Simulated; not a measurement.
Geometry relaxation of Al7CrIn8Sb16 (charge −1) (part 1 of 3)

The run: geometry relaxation of Al7CrIn8Sb16 (defect cell, 32 atoms in the cell, total charge −1). Method and program: DFT PBE, scalar-relativistic, plane waves, PAW, spin-polarised.

The structure derives from a Materials Project entry. It belongs to a series of runs on one base structure; here: Cr on a Al site (a), charge -1, atoms relaxed at the host's cell, started again with a moment of 2 μB. Figures and captions count atoms from 1; the log counts them from 0 in places.

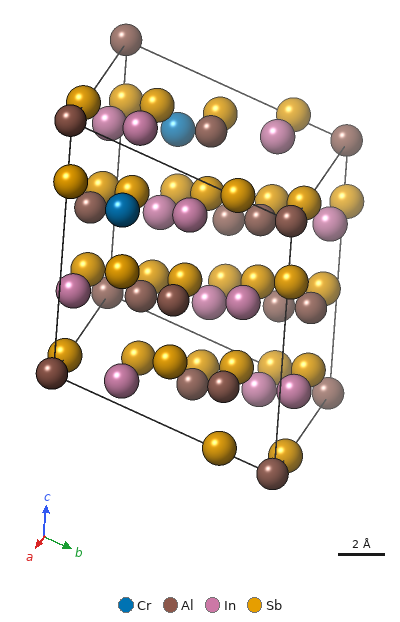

Fig. 1: The input geometry (spheres-only view of the cell of the calculation, seen slightly off an axis). An atom can appear more than once, as a periodic image.

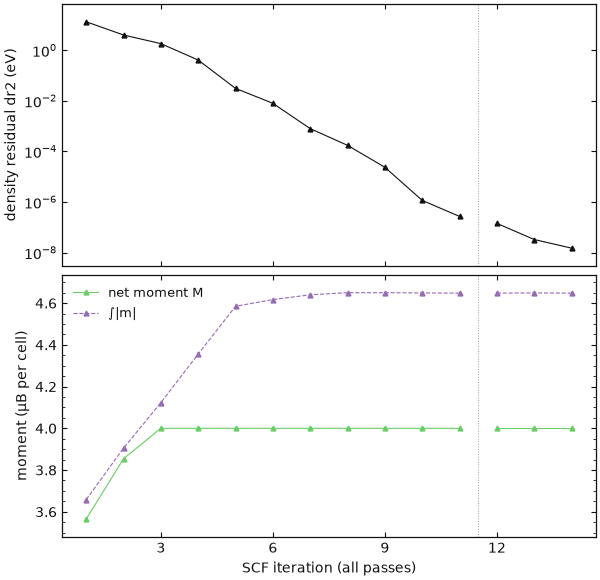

Fig. 2: Convergence of the self-consistent field: density residual dr2 and magnetic moment against the SCF iteration. The dotted lines part the SCF passes of the relaxation: geometry steps, rejected trials and re-solves on a re-selected basis. The passes take 11 and 3 iterations. The net moment goes from 3.6 to 4.0 μB per cell.

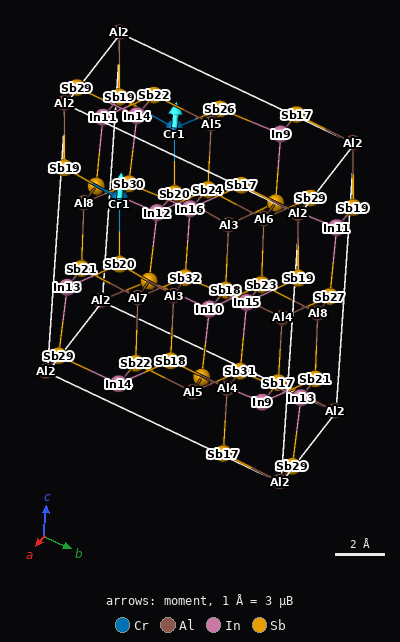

Fig. 3: Magnetic moments of the sites as teal arrows (ball-and-stick view of the cell of the calculation, seen slightly off an axis; atoms are numbered from 1 in the order of the input); small moments hardly show. The run is collinear, so the axis drawn is arbitrary. Site moments: Cr1 (3.46 μB). They are counted near the atoms and needn't add up to the moment of the cell.

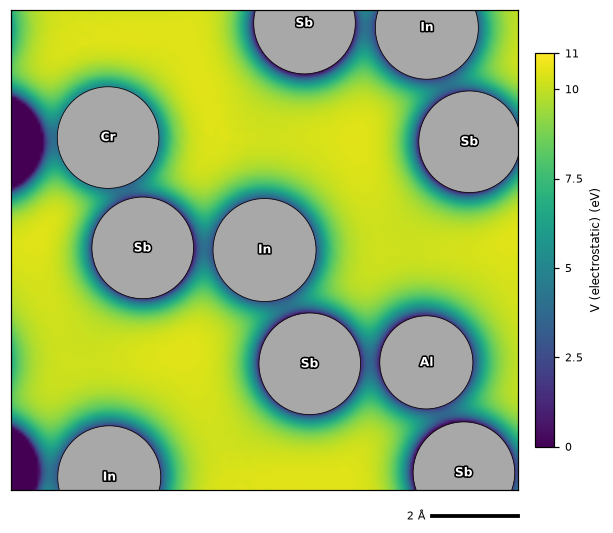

Fig. 4: Electrostatic potential energy of an electron on the (010) plane of the calculation cell. Grey discs, where drawn, cover atomic cores. Atoms in the plane: Cr, Al, In and Sb. Outside the cores the potential energy rises away from the atoms and is highest about 2.8 Å from the nearest atoms; outside the discs it spans about 10 eV, and its zero is arbitrary. Core electrons are frozen (PAW), so the fields are smoothed inside the atomic spheres.

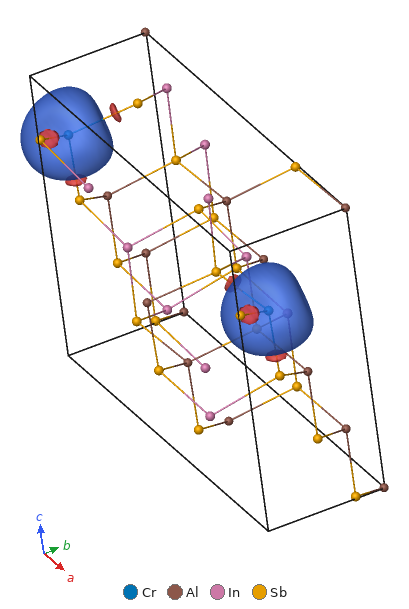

Fig. 5: Isosurfaces of the magnetisation density (up minus down) at +0.02 (blue) and −0.02 e/Å³ (red), seen slightly off an axis. Sticks mark near contacts. The outline is the calculation cell. The spin density sits on Cr: +3.5 μB in one cell of 32 atoms. The cell of the calculation (32 atoms) carries 4.0 μB net.

The input that produced these results follows, with the program's output.

The input:
```yaml
crystal:
  lattice:
    - [-9.076637343, 0.0, 6.4307108725]
    - [0.0, 9.076637343, -6.4307108725]
    - [0.0, -9.076637343, -6.4307108725]
  atoms:
    - { symbol: Cr, position: [0.0, 0.25, 0.75], spin: 2.0 }
    - { symbol: Al, position: [0.0, -0.0065764151, 1.0019506001] }
    - { symbol: Al, position: [0.0, 0.5019506001, 0.4934235849] }
    - { symbol: Al, position: [0.0, 0.75, 0.25] }
    - { symbol: Al, position: [0.5085270152, 0.5065764151, 0.0065764151] }
    - { symbol: Al, position: [0.5, 0.75, 0.75] }
    - { symbol: Al, position: [0.5, 0.25, 0.25] }
    - { symbol: Al, position: [0.4914729848, -0.0019506001, 0.4980493999] }
    - { symbol: In, position: [0.2517784938, 0.744491139, -0.0015189167] }
    - { symbol: In, position: [0.2517784938, 0.4984810833, 0.244491139] }
    - { symbol: In, position: [0.2460100557, 0.0015189167, 0.7532974105] }
    - { symbol: In, position: [0.2460100557, 0.2532974105, 0.5015189167] }
    - { symbol: In, position: [0.7539899443, 0.0072873548, 0.255508861] }
    - { symbol: In, position: [0.7482215062, 0.2467025895, -0.0072873548] }
    - { symbol: In, position: [0.7539899443, 0.755508861, 0.5072873548] }
    - { symbol: In, position: [0.7482215062, 0.4927126452, 0.7467025895] }
    - { symbol: Sb, position: [0.0, 0.7520924449, 0.0075357066] }
    - { symbol: Sb, position: [0.0, 0.5075357066, 0.2520924449] }
    - { symbol: Sb, position: [0.0, 0.0139764081, 0.7687010783] }
    - { symbol: Sb, position: [0.0, 0.2687010783, 0.5139764081] }
    - { symbol: Sb, position: [0.4979831471, 0.0077660913, 0.2582953239] }
    - { symbol: Sb, position: [0.5020168529, 0.2603121768, 0.0097829443] }
    - { symbol: Sb, position: [0.4979831471, 0.7582953239, 0.5077660913] }
    - { symbol: Sb, position: [0.5020168529, 0.5097829443, 0.7603121768] }
    - { symbol: Sb, position: [0.2494707675, 0.7417046761, 0.7396878232] }
    - { symbol: Sb, position: [0.2547246701, 0.4860235919, 0.9860235919] }
    - { symbol: Sb, position: [0.2445567383, 0.9924642934, 0.4924642934] }
    - { symbol: Sb, position: [0.2494707675, 0.2396878232, 0.2417046761] }
    - { symbol: Sb, position: [0.7505292325, 0.9902170557, 0.9922339087] }
    - { symbol: Sb, position: [0.7452753299, 0.2312989217, 0.7312989217] }
    - { symbol: Sb, position: [0.7554432617, 0.7479075551, 0.2479075551] }
    - { symbol: Sb, position: [0.7505292325, 0.4922339087, 0.4902170557] }
  host:
    lattice:
      - [4.5383186715, 0.0, 0.0]
      - [0.0, 4.5383186715, 0.0]
      - [0.0, 0.0, 6.4307108725]
    atoms:
      - { symbol: Al, position: [0.0, 0.0, 0.0] }
      - { symbol: In, position: [0.5, 0.5, 0.5] }
      - { symbol: Sb, position: [0.0, 0.5, 0.2323865338] }
      - { symbol: Sb, position: [0.5, 0.0, 0.7676134662] }
total_charge: -1
basis:
  ecutwfc: 420
  xc_grid: 2
kpoints:
  mp_grid: { grid: [2, 2, 2], shift: [0.5, 0.5, 0.5] }
hamiltonian:
  xc: pbe
scf:
  occupations: { method: gaussian, width: 0.02 }
output:
  forces: true
  stress: false
  eigenvalues: true
  populations: true
  charged_corrections:
    defect_position: [0.0, 0.25, 0.75]
    epsilon: [[18.0148, 0.0, 0.0], [0.0, 18.0148, 0.0], [0.0, 0.0, 16.9512]]
  write_density: true
  write_potential: true
  elf: true
  volumetric_format: npy
magnetization:
  spin_polarized: true
relax:
  adjacent_minimum: "off"
  f_tol: 0.025
  max_steps: 45
```

Launch command:
```bash
dft run input.yaml --threads 4 --pin off --max-ram 10240MiB --backend cpu --events-out ev --progress --plain --runs-dir out
```

What the program printed:
```
Engine: dft, x86_64-unknown-linux-gnu
Pseudopotentials: kind: paw
Pseudopotential: Cr, paw, valence charge 14, recommended cutoff 420 eV (normal), Cr.paw
Pseudopotential: Al, paw, valence charge 3, recommended cutoff 420 eV (normal), Al.paw
Pseudopotential: In, paw, valence charge 13, recommended cutoff 420 eV (normal), In.paw
Pseudopotential: Sb, paw, valence charge 15, recommended cutoff 420 eV (normal), Sb.paw
Functional definition: PBE
  parameter kappa = 0.804
  parameter beta = 0.06672455060314922
  exchange = pbe_x(kappa = kappa, mu = beta*pi^2/3)
  correlation = pbe_c(beta = beta)
Crystal: 32 atoms, lattice volume = 1059.593 Å³
Basis set: ecut = 420 eV, 20833 PW (Γ), exchange–correlation on 150×150×150 points (8 copies of the dense FFT grid, shifted against one another)
Bands: 230, of which v1, the nominal top of the filled ones, is band 190 counted from 1 (189 counted from 0)
Symmetry: 8 space group operations
Space group: I-42m (ITA 121), of the structure as read, at distance tolerance 1.0e-4 Å
Magnetic group: BNS 121.327 (UNI 987), of the structure as read, at distance tolerance 1.0e-4 Å
k-points: 3 of 8 (time reversal used)
Non-local potential: Cr, projectors of the file, l = 0: 3, l = 1: 2, l = 2: 3, l = 3: 1
Non-local potential: Al, projectors of the file, l = 0: 2, l = 1: 2, l = 2: 1
Non-local potential: In, projectors of the file, l = 0: 2, l = 1: 2, l = 2: 2, l = 3: 2
Non-local potential: Sb, projectors of the file, l = 0: 2, l = 1: 2, l = 2: 2, l = 3: 2
PAW form: soft (Blöchl's): semilocal exchange-correlation on the pseudo side does not see the compensation charge
PAW one-centre angular grid: Cr, 590 points (default); XC on 64 Gauss nodes
PAW one-centre angular grid: Al, 110 points (default); XC on 64 Gauss nodes
PAW one-centre angular grid: In, 590 points (default); XC on 64 Gauss nodes
PAW one-centre angular grid: Sb, 590 points (default); XC on 64 Gauss nodes
Initial density: superposition of atomic densities (chi_scale 0.1, normalization cell)
Starting moments: Σ|m| = 2 μB on 1 of 32 sites
Initial wavefunctions: pseudopotential atomic-orbital guess
Functional: x = pbe(κ = 0.804, μ = 0.2195149727645171), c = pbe(β = 0.06672455060314922)
SCF iter   1: F=—  HF=-155671.423096 eV  |F-HF|=—  |Δ(HF+E_count)|=         —  Δρ=2.01e-2 (↑1.36e-2 ↓2.01e-2)  dr2=1.33e1  dr2_m=3.69e-1  M=3.565 μB ∫|m|=3.658 μB  β_m=0.30  ethr=3.10e-3  ⟨swp⟩=6.0  Hψ=5050  notcnv=0  defer=67
Mixer restart at iter 1: flushing history
preconditioner: auto → Resta (q_TF=auto, 2.300 Å⁻¹)  ε∞=3.5  [insulator: Δε(μ)=0.028 eV  Ē_g=10.511 eV  σ=0.020 eV  W_gap=0.62  n_scr=224 (ndim 8)  ℏωp=16.6 eV  f_vac=0.002  D(μ)=31.18/eV (n_scr^D=224)  ε∞_Penn≈3.5]
spin=Collinear: Resta preconditioning applied to the charge; magnetization (m = ρ↑ − ρ↓) channel mixes plain (no charge-response kernel on spin).
SCF iter   2: F=—  HF=-155670.445437 eV  |F-HF|=—  |Δ(HF+E_count)|=   9.78e-1  Δρ=1.32e-2 (↑1.32e-2 ↓1.26e-2)  dr2=3.99e0  dr2_m=8.26e-1  M=3.854 μB ∫|m|=3.905 μB  β_m=0.42  ethr=3.10e-3  ⟨swp⟩=3.0  Hψ=2785  notcnv=0  defer=200
preconditioner: auto → Kerker (q_TF=auto, 2.300 Å⁻¹)  [metal: Δε(μ)=0.017 eV  Ē_g=10.657 eV  σ=0.020 eV  W_gap=0.42  n_scr=224 (ndim 8)  ℏωp=16.6 eV  f_vac=0.005  D(μ)=27.19/eV (n_scr^D=176)]
spin=Collinear: Kerker preconditioning applied to the charge; magnetization (m = ρ↑ − ρ↓) channel mixes plain (no charge-response kernel on spin).
SCF iter   3: F=—  HF=-155670.441019 eV  |F-HF|=—  |Δ(HF+E_count)|=   4.42e-3  Δρ=9.42e-3 (↑9.24e-3 ↓9.42e-3)  dr2=1.82e0  dr2_m=4.91e-1  M=4.000 μB ∫|m|=4.123 μB  β_m=0.48  ethr=1.05e-3  ⟨swp⟩=2.5  Hψ=1532  notcnv=0  defer=204
SCF iter   4: F=—  HF=-155670.777420 eV  |F-HF|=—  |Δ(HF+E_count)|=   3.36e-1  Δρ=5.27e-3 (↑5.27e-3 ↓3.26e-3)  dr2=4.08e-1  dr2_m=1.28e-1  M=4.000 μB ∫|m|=4.356 μB  β_m=0.69  ethr=4.80e-4  ⟨swp⟩=2.5  Hψ=1608  notcnv=0  defer=204
SCF iter   5: F=—  HF=-155670.888282 eV  |F-HF|=—  |Δ(HF+E_count)|=   1.11e-1  Δρ=9.68e-4 (↑9.68e-4 ↓7.70e-4)  dr2=3.09e-2  dr2_m=3.37e-3  M=4.000 μB ∫|m|=4.585 μB  β_m=0.85  ethr=1.07e-4  ⟨swp⟩=3.3  Hψ=2723  notcnv=0  defer=203
preconditioner: auto → Resta (q_TF=auto, 2.300 Å⁻¹)  ε∞=3.3  [insulator: Δε(μ)=0.237 eV  Ē_g=10.936 eV  σ=0.020 eV  W_gap=0.51  n_scr=224 (ndim 8)  ℏωp=16.6 eV  f_vac=0.034  D(μ)=18.39/eV (n_scr^D=86)  ε∞_Penn≈3.3]
spin=Collinear: Resta preconditioning applied to the charge; magnetization (m = ρ↑ − ρ↓) channel mixes plain (no charge-response kernel on spin).
SCF iter   6: F=—  HF=-155670.913009 eV  |F-HF|=—  |Δ(HF+E_count)|=         —  Δρ=5.17e-4 (↑3.69e-4 ↓5.17e-4)  dr2=7.95e-3  dr2_m=6.66e-4  M=4.000 μB ∫|m|=4.617 μB  β_m=0.85  ethr=8.12e-6  ⟨swp⟩=2.3  Hψ=2597  notcnv=0  defer=203
SCF iter   7: F=—  HF=-155670.917954 eV  |F-HF|=—  |Δ(HF+E_count)|=   4.94e-3  Δρ=1.44e-4 (↑1.44e-4 ↓1.36e-4)  dr2=7.93e-4  dr2_m=7.91e-5  M=4.000 μB ∫|m|=4.640 μB  β_m=0.92  ethr=2.09e-6  ⟨swp⟩=2.0  Hψ=2552  notcnv=0  defer=203
SCF iter   8: F=—  HF=-155670.919063 eV  |F-HF|=—  |Δ(HF+E_count)|=   1.11e-3  Δρ=6.09e-5 (↑6.09e-5 ↓3.43e-5)  dr2=1.73e-4  dr2_m=5.06e-6  M=4.000 μB ∫|m|=4.650 μB  β_m=0.85  ethr=2.09e-7  ⟨swp⟩=2.2  Hψ=2522  notcnv=0  defer=203
SCF iter   9: F=—  HF=-155670.919078 eV  |F-HF|=—  |Δ(HF+E_count)|=   1.47e-5  Δρ=2.58e-5 (↑1.55e-5 ↓2.58e-5)  dr2=2.35e-5  dr2_m=1.05e-6  M=4.000 μB ∫|m|=4.650 μB  β_m=0.90  ethr=4.55e-8  ⟨swp⟩=2.0  Hψ=2509  notcnv=0  defer=203
SCF iter  10: F=—  HF=-155670.919086 eV  |F-HF|=—  |Δ(HF+E_count)|=   7.66e-6  Δρ=9.90e-6 (↑9.90e-6 ↓4.83e-6)  dr2=1.15e-6  dr2_m=4.18e-7  M=4.000 μB ∫|m|=4.649 μB  β_m=0.95  ethr=6.18e-9  ⟨swp⟩=2.2  Hψ=2526  notcnv=0  defer=203
SCF iter  11: F=-155670.919088 eV  HF=-155670.919088 eV  |F-HF|=1.02e-7  |Δ(HF+E_count)|=   1.85e-6  Δρ=2.63e-6 (↑2.63e-6 ↓1.97e-6)  dr2=2.68e-7  dr2_m=3.82e-9  M=4.000 μB ∫|m|=4.648 μB  ethr=3.02e-10  ⟨swp⟩=15.8  Hψ=11931  notcnv=0
SCF 1 converged in 11 iterations: F = -155670.919088 eV  dr2 = 2.68e-7
  greatest PAW one-centre occupation: 1.000 electrons in one spin orbital (limit 2), on the Cr atom at site 0 (counted from 0), in its partial waves of l = 0
relax step   1: F+E_penalty+E_count = -155670.91908752 eV  Δ(F+E_penalty+E_count) = +0.000e0 eV  max|allowed force component| = 7.648e-3 eV/Å  Δτ_max = 0.0000 Å  (11 SCF iters, dr2 threshold 1.56e-5 eV, accepted)
Initial density: handed on by an earlier stage of this run
Starting moments: Σ|m| = 2 μB on 1 of 32 sites; this step starts from the density that it was given
Initial wavefunctions: those handed on with the density
iter 1 solved again at ethr=3.73e-11 eV; its pass at ethr=3.10e-3 eV (dr2=1.42e-7 eV) is discarded
SCF iter   1: F=—  HF=-155670.919088 eV  |F-HF|=—  |Δ(HF+E_count)|=         —  Δρ=1.79e-6 (↑1.79e-6 ↓1.79e-6)  dr2=1.42e-7  dr2_m=2.12e-9  M=4.000 μB ∫|m|=4.648 μB  β_m=0.65  ethr=3.73e-11  ⟨swp⟩=1.0  Hψ=3228  notcnv=0
preconditioner: auto → Resta (q_TF=auto, 2.300 Å⁻¹)  ε∞=3.3  [insulator: Δε(μ)=0.215 eV  Ē_g=10.920 eV  σ=0.020 eV  W_gap=0.52  n_scr=224 (ndim 8)  ℏωp=16.6 eV  f_vac=0.056  D(μ)=15.67/eV (n_scr^D=78)  ε∞_Penn≈3.3]
spin=Collinear: Resta preconditioning applied to the charge; magnetization (m = ρ↑ − ρ↓) channel mixes plain (no charge-response kernel on spin).
SCF iter   2: F=—  HF=-155670.919088 eV  |F-HF|=—  |Δ(HF+E_count)|=   4.41e-8  Δρ=9.50e-7 (↑9.50e-7 ↓6.62e-7)  dr2=3.27e-8  dr2_m=2.74e-9  M=4.000 μB ∫|m|=4.649 μB  β_m=0.52  ethr=3.73e-11  ⟨swp⟩=2.0  Hψ=2521  notcnv=0
SCF iter   3: F=-155670.919088 eV  HF=-155670.919088 eV  |F-HF|=2.65e-8  |Δ(HF+E_count)|=   2.68e-8  Δρ=4.35e-7 (↑4.14e-7 ↓4.35e-7)  dr2=1.49e-8  dr2_m=1.55e-10  M=4.000 μB ∫|m|=4.648 μB  ethr=8.60e-12  ⟨swp⟩=5.5  Hψ=7076  notcnv=0
SCF 2 converged in 3 iterations: F = -155670.919088 eV  dr2 = 1.49e-8
```

Timing: the PBE relaxation behind this (32 atoms in its input) took 2 min on 4 threads of virtual AMD Turin (Zen 5), with a peak memory of 4.7 GiB. The machine was shared with other jobs. The program was a development build.
